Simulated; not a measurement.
# Infrared spectrum of NiO from first principles

NiO, cubic, space group Fm3̄m (No. 225), with a = 4.268 Å. Zone-centre modes computed with PBE+U by linear response (a plane-wave cutoff of 420 eV and 10 × 10 × 10 k-points), at the computed lattice constants. Each line is drawn with a width of 12 cm⁻¹, chosen for the plot; the lines are those of transverse modes, and the longitudinal ones of polar modes lie higher.

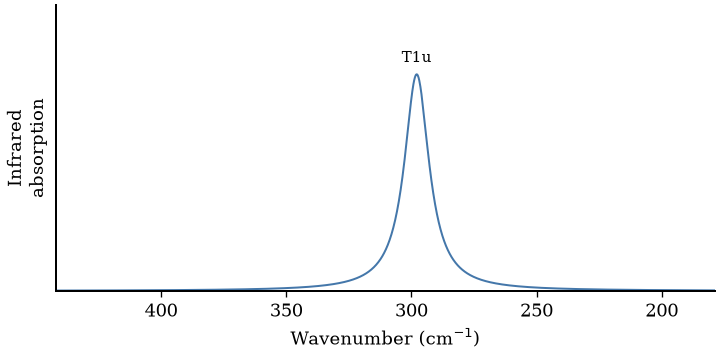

With two atoms in the primitive cell there are 3 optical modes. The two transverse ones lie at 297.9 cm⁻¹; the longitudinal one is lifted by its electric field. The vibrations raise the dielectric constant from 5.27 (electrons alone) to 17.96. By the Lyddane–Sachs–Teller relation the longitudinal partner of the single infrared mode then lies at 550 cm⁻¹.

The run is spin-polarised and ferromagnetic; other magnetic orders weren't compared here.

Measured cost: 88 s on 4 threads of Arm Neoverse N1, shared host (DFPT phonons, PBE+U, spin-polarised, NiO, 2 atoms, k-mesh 10×10×10, cutoff 420 eV).
